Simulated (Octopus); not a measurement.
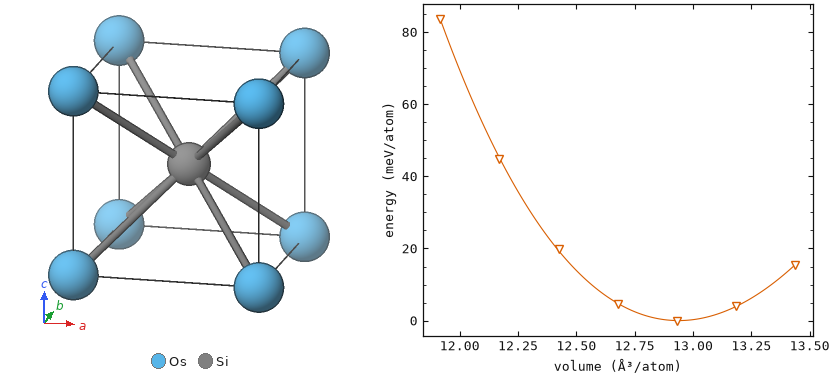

Plotted: energy against volume for SiOs, space group Pm-3m (No. 221). The conventional cell is drawn beside the plot.

Structure:
```xyz
2
Lattice="2.9378 0.0000 0.0000 0.0000 2.9378 0.0000 0.0000 0.0000 2.9378" Properties=species:S:1:pos:R:3 pbc="T T T"
Os    0.0000    0.0000    0.0000
Si    1.4689    1.4689    1.4689
```

Method: DFT on a real-space grid with pseudopotentials, no spin polarisation; energies at scaled volumes of the given cell, shape and fractions fixed, counted from the fit's minimum, third-order Birch-Murnaghan fit (Octopus 16.4). Level: PBE.

```csv
setting,value
k mesh,9×9×9
occupations,Fermi–Dirac
smearing width,0.05 eV
potentials,pseudodojo_pbe
program settings,"grid points 24,24,24"
```

This calculation gives: equilibrium volume 12.94 Å³/atom and bulk modulus 279 GPa.

Now Os is replaced by Ru on all its sites, which gives SiRu in the same structure. How do these quantities change?

The equilibrium volume falls from 12.94 to 12.68 Å³/atom (−2.0 %) and the bulk modulus falls from 279 to 261 GPa (−6.5 %).

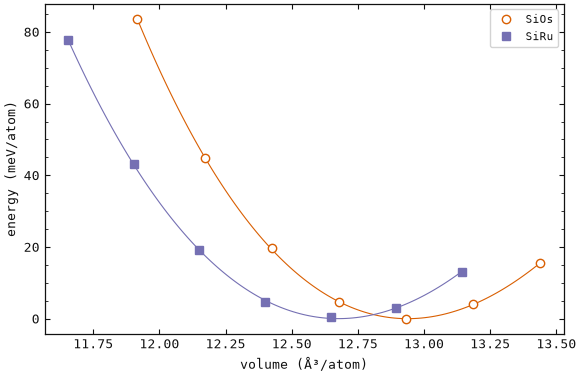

The two results together.

V0 and the bulk modulus come from third-order Birch–Murnaghan fits.

Time and hardware: 16 timed runs behind this (PBE equation of state; inputs of 2 atoms) needed 2.9 to 23 min of wall time each (median 3.2 min), on one thread of Arm Neoverse V1. The hosts were shared with other jobs.
